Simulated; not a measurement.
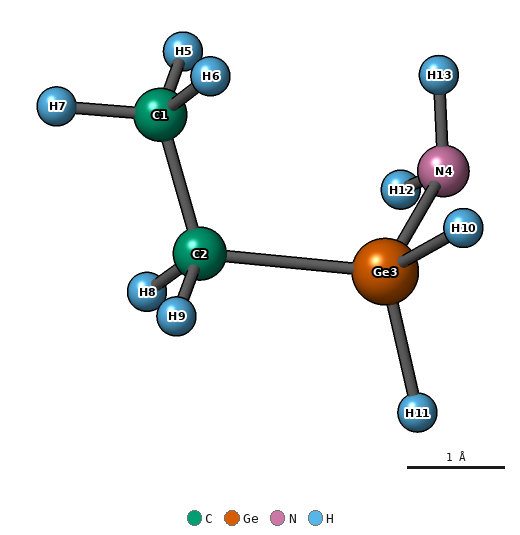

The structure as given in the input (ball-and-stick view, seen at a tilt; atoms are numbered from 1 in the order of the input). Sticks mark near contacts.

**C2H9GeN: molecular dynamics (part 1 of 2)**

System: C2H9GeN, SMILES C[CH2][GeH2][NH2].
Method: RKS PBE-d3bjatm/def2-SVP.

The geometry comes from this level: PBE0-D4/def2-TZVP. Figures and captions count atoms from 1; the log counts them from 0 in places.

The input
```yaml
crystal:
  periodic: [false, false, false]
  atoms:
    - {symbol: C, position_ang: [-1.428259, -0.262555, 0.821515]}
    - {symbol: C, position_ang: [-0.225894, -1.045444, 0.314378]}
    - {symbol: Ge, position_ang: [1.299403, 0.108096, -0.137196]}
    - {symbol: N, position_ang: [0.913767, 1.413581, -1.383955]}
    - {symbol: H, position_ang: [-1.774869, 0.460684, 0.077958]}
    - {symbol: H, position_ang: [-1.188799, 0.294935, 1.731447]}
    - {symbol: H, position_ang: [-2.271545, -0.918829, 1.053571]}
    - {symbol: H, position_ang: [-0.486005, -1.620519, -0.579581]}
    - {symbol: H, position_ang: [0.112510, -1.769827, 1.061883]}
    - {symbol: H, position_ang: [1.765388, 0.862887, 1.123910]}
    - {symbol: H, position_ang: [2.448448, -0.732820, -0.725709]}
    - {symbol: H, position_ang: [0.599239, 1.062530, -2.277938]}
    - {symbol: H, position_ang: [0.257215, 2.112482, -1.065285]}
basis:
  gaussian: {orbitals: def2-SVP}
hamiltonian: {xc: {name: PBE}, dispersion: d3bjatm}
md: {timestep: 1 fs, n_steps: 20, ensemble: nve, temperature: 1000, initial_velocities: maxwell_boltzmann, seed: 938}
```

Run on 4 threads of Arm Neoverse V1, 23 GiB of memory available, shared host.

Launched with:
```bash
dft run in.yaml --threads 4 --pin off --events-out ev --progress --plain --max-ram 10444MiB
```

What the program printed
```
Functional definition: PBE
  name "PBE"
  cite "Perdew, Burke & Ernzerhof, Phys. Rev. Lett. 77, 3865 (1996) doi:10.1103/PhysRevLett.77.3865"
  parent pbe
  parameter kappa = 0.804
  parameter beta = 0.06672455060314922
  exchange = pbe_x(kappa = kappa, mu = beta*pi^2/3)
  correlation = pbe_c(beta = beta)
1361 factors; their error is unknown
mean field evaluation 1: about -60189.7273 eV, gradient 8.5e1 eV
mean field evaluation 2: about -60139.9384 eV, gradient 1.5e2 eV
mean field evaluation 4: about -60205.0723 eV, gradient 1.7e1 eV
mean field evaluation 8: about -60205.7234 eV, gradient 3.1e-1 eV
mean field evaluation 16: about -60205.6530 eV, gradient 2.2e-4 eV
mean field -60205.65304641 eV, -2212.5169405982 hartree, gradient 1.6e-5 eV, S^2 0.000000; 0 other end points of the search recorded, 0 dependent functions left out
the calculation of the forces begins
reference -60205.65308437 eV, -2212.5169419931 hartree; 30, 30 occupied and 89, 89 virtual orbitals, 1361 factors
md step     0: t =     0.00 fs  T =  1000.0 K  F+E_penalty+E_count = -60205.90359288 eV  E_kin = 1.421860 eV  conserved = -60204.48173289 eV  (28 SCF iters)
these checks for a lower state are left out or cut short: starts, cluster_reference, orbital_swaps, neighbouring_geometries, increment
1361 factors; their error is unknown
mean field -60205.53709170 eV, -2212.5126793413 hartree, gradient 1.2e-5 eV, S^2 0.000000; 0 other end points of the search recorded, 0 dependent functions left out
[... from here on the field's lines of each further geometry are left out, up to the last ...]
md step     1: t =     1.00 fs  T =   929.0 K  F+E_penalty+E_count = -60205.78723318 eV  E_kin = 1.320923 eV  conserved = -60204.46631062 eV  (30 SCF iters, 3 dispersion substeps)
md step     2: t =     2.00 fs  T =   754.7 K  F+E_penalty+E_count = -60205.52294805 eV  E_kin = 1.073130 eV  conserved = -60204.44981760 eV  (30 SCF iters, 3 dispersion substeps)
md step     3: t =     3.00 fs  T =   635.9 K  F+E_penalty+E_count = -60205.35283709 eV  E_kin = 0.904163 eV  conserved = -60204.44867431 eV  (29 SCF iters, 3 dispersion substeps)
md step     4: t =     4.00 fs  T =   603.0 K  F+E_penalty+E_count = -60205.31062502 eV  E_kin = 0.857448 eV  conserved = -60204.45317700 eV  (29 SCF iters, 3 dispersion substeps)
md step     5: t =     5.00 fs  T =   609.4 K  F+E_penalty+E_count = -60205.32588624 eV  E_kin = 0.866491 eV  conserved = -60204.45939572 eV  (30 SCF iters, 3 dispersion substeps)
md step     6: t =     6.00 fs  T =   587.3 K  F+E_penalty+E_count = -60205.30016965 eV  E_kin = 0.835018 eV  conserved = -60204.46515129 eV  (31 SCF iters, 3 dispersion substeps)
md step     7: t =     7.00 fs  T =   508.0 K  F+E_penalty+E_count = -60205.17700326 eV  E_kin = 0.722348 eV  conserved = -60204.45465550 eV  (30 SCF iters, 3 dispersion substeps)
md step     8: t =     8.00 fs  T =   472.1 K  F+E_penalty+E_count = -60205.11843580 eV  E_kin = 0.671320 eV  conserved = -60204.44711542 eV  (30 SCF iters, 3 dispersion substeps)
md step     9: t =     9.00 fs  T =   531.0 K  F+E_penalty+E_count = -60205.21760423 eV  E_kin = 0.755073 eV  conserved = -60204.46253166 eV  (31 SCF iters, 3 dispersion substeps)
md step    10: t =    10.00 fs  T =   572.2 K  F+E_penalty+E_count = -60205.27832865 eV  E_kin = 0.813604 eV  conserved = -60204.46472486 eV  (29 SCF iters, 3 dispersion substeps)
md step    11: t =    11.00 fs  T =   548.4 K  F+E_penalty+E_count = -60205.24000873 eV  E_kin = 0.779788 eV  conserved = -60204.46022107 eV  (29 SCF iters, 3 dispersion substeps)
md step    12: t =    12.00 fs  T =   497.7 K  F+E_penalty+E_count = -60205.16333928 eV  E_kin = 0.707689 eV  conserved = -60204.45565054 eV  (29 SCF iters, 3 dispersion substeps)
md step    13: t =    13.00 fs  T =   469.0 K  F+E_penalty+E_count = -60205.11888499 eV  E_kin = 0.666920 eV  conserved = -60204.45196510 eV  (30 SCF iters, 3 dispersion substeps)
md step    14: t =    14.00 fs  T =   490.3 K  F+E_penalty+E_count = -60205.15239647 eV  E_kin = 0.697147 eV  conserved = -60204.45524919 eV  (30 SCF iters, 3 dispersion substeps)
md step    15: t =    15.00 fs  T =   526.2 K  F+E_penalty+E_count = -60205.21131177 eV  E_kin = 0.748154 eV  conserved = -60204.46315811 eV  (30 SCF iters, 3 dispersion substeps)
md step    16: t =    16.00 fs  T =   513.5 K  F+E_penalty+E_count = -60205.19126824 eV  E_kin = 0.730108 eV  conserved = -60204.46116002 eV  (30 SCF iters, 3 dispersion substeps)
md step    17: t =    17.00 fs  T =   491.2 K  F+E_penalty+E_count = -60205.14502327 eV  E_kin = 0.698414 eV  conserved = -60204.44660929 eV  (30 SCF iters, 3 dispersion substeps)
md step    18: t =    18.00 fs  T =   558.3 K  F+E_penalty+E_count = -60205.25265503 eV  E_kin = 0.793792 eV  conserved = -60204.45886264 eV  (29 SCF iters, 3 dispersion substeps)
md step    19: t =    19.00 fs  T =   625.1 K  F+E_penalty+E_count = -60205.35926501 eV  E_kin = 0.888856 eV  conserved = -60204.47040924 eV  (30 SCF iters, 3 dispersion substeps)
the calculation of the forces begins
reference -60205.05534003 eV, -2212.4949752940 hartree; 30, 30 occupied and 89, 89 virtual orbitals, 1361 factors
1361 factors; their error is unknown
mean field evaluation 192: about -60205.0552 eV, gradient 2.4e-1 eV
mean field -60205.05530126 eV, -2212.4949738693 hartree, gradient 2.2e-5 eV, S^2 0.000000; 1 other end points of the search recorded, 0 dependent functions left out
the calculation of the forces begins
reference -60205.05534003 eV, -2212.4949752940 hartree; 30, 30 occupied and 89, 89 virtual orbitals, 1361 factors
md step    20: t =    20.00 fs  T =   595.8 K  F+E_penalty+E_count = -60205.30323479 eV  E_kin = 0.847167 eV  conserved = -60204.45606803 eV  (30 SCF iters, 3 dispersion substeps)
```

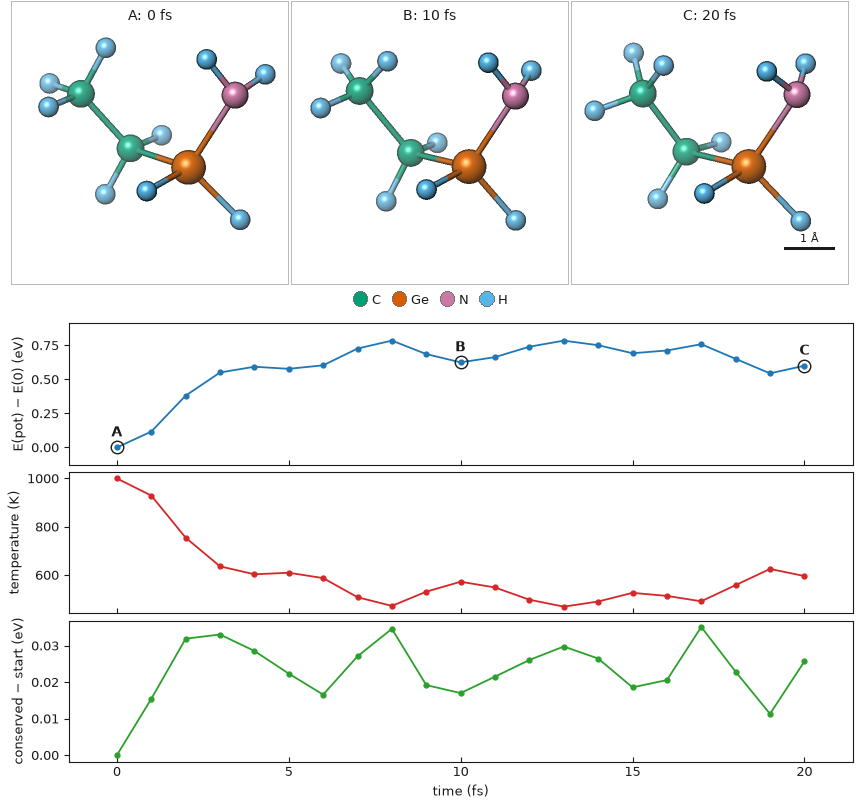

Frames of the molecular dynamics (ball-and-stick, seen at a tilt) above the curves, on which the letters mark them. The trajectory kept here has 21 frames over 20 fs. The temperature starts at 1000 K, ranges from 469 to 1000 K and averages 535 K over the second half. The potential energy ends 0.600 eV above its first value. The conserved quantity stays within 0.035 eV. After an unweighted best fit of the last frame on the first, the root-mean-square displacement is 0.37 Å, and H7 has moved furthest (0.73 Å).

```
Total energy: -60205.30327356 eV, -2212.5040866832 hartree
Atom 0 at    -1.399307    -0.250062     0.800382 Å, force    -0.878035    -1.696068    -1.040784 eV/Å
Atom 1 at    -0.246759    -1.176385     0.408631 Å, force     0.829899     0.488465    -1.434913 eV/Å
Atom 2 at     1.294127     0.123289    -0.147427 Å, force     0.445150    -1.095135     0.872283 eV/Å
Atom 3 at     0.926919     1.424550    -1.435224 Å, force     1.136885     1.583891     2.487815 eV/Å
Atom 4 at    -1.294119     0.725170     0.401653 Å, force     0.470382     1.935301    -0.263459 eV/Å
Atom 5 at    -1.522316    -0.267158     1.850636 Å, force    -0.027611     0.515673     1.866197 eV/Å
Atom 6 at    -2.425418    -0.472916     0.435565 Å, force     0.080910    -0.753849    -0.234587 eV/Å
Atom 7 at    -0.429704    -1.845042    -0.521224 Å, force     0.162707     0.627000     1.350734 eV/Å
Atom 8 at     0.164364    -1.740746     1.287088 Å, force    -0.268149    -0.079946    -0.592737 eV/Å
Atom 9 at     1.789013     0.893589     1.183258 Å, force    -0.261895    -0.290128    -0.713106 eV/Å
Atom 10 at     2.477601    -0.758282    -0.715151 Å, force    -0.186137     0.215936     0.133409 eV/Å
Atom 11 at     0.222639     1.102105    -2.037693 Å, force    -1.719854    -0.459361    -1.493689 eV/Å
Atom 12 at     0.580576     2.279085    -0.905562 Å, force     0.215748    -0.991779    -0.937163 eV/Å
Dipole moment:    -0.386374     0.024850     0.047913 e Å
```

Trajectory as extended XYZ (Å, eV, eV/Å), 16 of the 21 frames kept, from step=0 to step=20
```
13
Properties=species:S:1:pos:R:3:forces:R:3 step=0 time_fs=0.0 energy=-60205.90359 temperature=1000.0
C    -1.4283   -0.2626    0.8215    0.2405  -0.1963  -0.0996
C    -0.2259   -1.0454    0.3144   -0.0430   0.3271   0.0807
Ge    1.2994    0.1081   -0.1372    0.0352  -0.0455  -0.0034
N     0.9138    1.4136   -1.3840    0.6045   0.0168   0.1743
H    -1.7749    0.4607    0.0780   -0.1654   0.3864  -0.3727
H    -1.1888    0.2949    1.7314    0.0981   0.2945   0.4587
H    -2.2715   -0.9188    1.0536   -0.4440  -0.3111   0.1262
H    -0.4860   -1.6205   -0.5796   -0.1046  -0.3012  -0.4562
H     0.1125   -1.7698    1.0619    0.1889  -0.3807   0.3650
H     1.7654    0.8629    1.1239    0.0634   0.1127   0.1798
H     2.4484   -0.7328   -0.7257    0.1747  -0.1195  -0.0848
H     0.5992    1.0625   -2.2779   -0.2145  -0.2359  -0.5781
H     0.2572    2.1125   -1.0653   -0.4338   0.4527   0.2102
13
Properties=species:S:1:pos:R:3:forces:R:3 step=1 time_fs=1.0 energy=-60205.78723 temperature=929.0
C    -1.4377   -0.2620    0.8255    0.7869   1.0294  -0.3600
C    -0.2183   -1.0614    0.3124   -0.2521   1.3760   1.0748
Ge    1.2990    0.1104   -0.1386    0.1165  -0.1901   0.3910
N     0.9198    1.4081   -1.3831   -0.6275   2.1291   1.4194
H    -1.7301    0.5334    0.0665    0.0588  -0.6294   0.4553
H    -1.1873    0.3149    1.7623   -0.1871  -0.4143  -0.3510
H    -2.2959   -0.9130    1.0114   -0.4692  -0.1731   0.1486
H    -0.4817   -1.6474   -0.5351   -0.3945  -0.8003  -1.4739
H     0.1251   -1.7813    1.0523    0.2542  -0.4393   0.6462
H     1.7670    0.8776    1.1415   -0.0340  -0.0837  -0.1270
H     2.4335   -0.7652   -0.7224    0.1526   0.0078  -0.0599
H     0.5679    1.0668   -2.2458   -0.5056  -0.6342  -1.4286
H     0.2286    2.1610   -1.0630    1.1009  -1.1778  -0.3350
13
Properties=species:S:1:pos:R:3:forces:R:3 step=3 time_fs=3.0 energy=-60205.35284 temperature=635.9
C    -1.4543   -0.2577    0.8325    1.3751   1.9369  -0.6641
C    -0.2039   -1.0894    0.3115   -0.7703   1.6681   1.6468
Ge    1.2983    0.1148   -0.1413    0.3030  -0.6077   0.9711
N     0.9300    1.4022   -1.3784   -1.9984   3.1760   0.4957
H    -1.6386    0.6533    0.0620   -0.0073  -1.9092   1.2482
H    -1.1918    0.3379    1.8085   -0.5299  -1.2095  -1.1559
H    -2.3561   -0.9038    0.9311    0.0568   0.4156   0.1347
H    -0.4859   -1.7260   -0.4931   -0.4211  -0.6465  -1.5962
H     0.1575   -1.8157    1.0525    0.1268  -0.0604   0.5968
H     1.7685    0.9029    1.1706   -0.1644  -0.3748  -0.5681
H     2.4077   -0.8283   -0.7171    0.0640   0.2971   0.0118
H     0.4905    1.0566   -2.2227   -0.1144  -0.4416  -0.6514
H     0.2105    2.2161   -1.0699    2.0803  -2.2441  -0.4693
13
Properties=species:S:1:pos:R:3:forces:R:3 step=4 time_fs=4.0 energy=-60205.31062 temperature=603.0
C    -1.4611   -0.2534    0.8353    1.4479   1.6962  -0.8337
C    -0.1975   -1.1014    0.3130   -1.1531   0.9256   1.2030
Ge    1.2980    0.1169   -0.1425    0.3774  -0.8465   1.1094
N     0.9333    1.4025   -1.3752   -2.3695   2.5942  -0.7604
H    -1.5924    0.6881    0.0765   -0.1670  -2.0897   1.2354
H    -1.2011    0.3334    1.8163   -0.5566  -1.2760  -1.1016
H    -2.3870   -0.8947    0.8930    0.4148   0.6946   0.1510
H    -0.4946   -1.7763   -0.4966   -0.1113   0.0887  -0.7578
H     0.1761   -1.8350    1.0617   -0.0392   0.2685   0.3370
H     1.7672    0.9107    1.1779   -0.1870  -0.4447  -0.6664
H     2.3959   -0.8563   -0.7144    0.0254   0.4295   0.0451
H     0.4483    1.0439   -2.2243    0.4599  -0.0878   0.2978
H     0.2302    2.2125   -1.0802    1.8582  -1.9526  -0.2588
```

Cost: the run behind this (13 atoms in its input) needed 28 s of wall time on 4 threads of Arm Neoverse V1. The machine was shared, and the program was a development build.
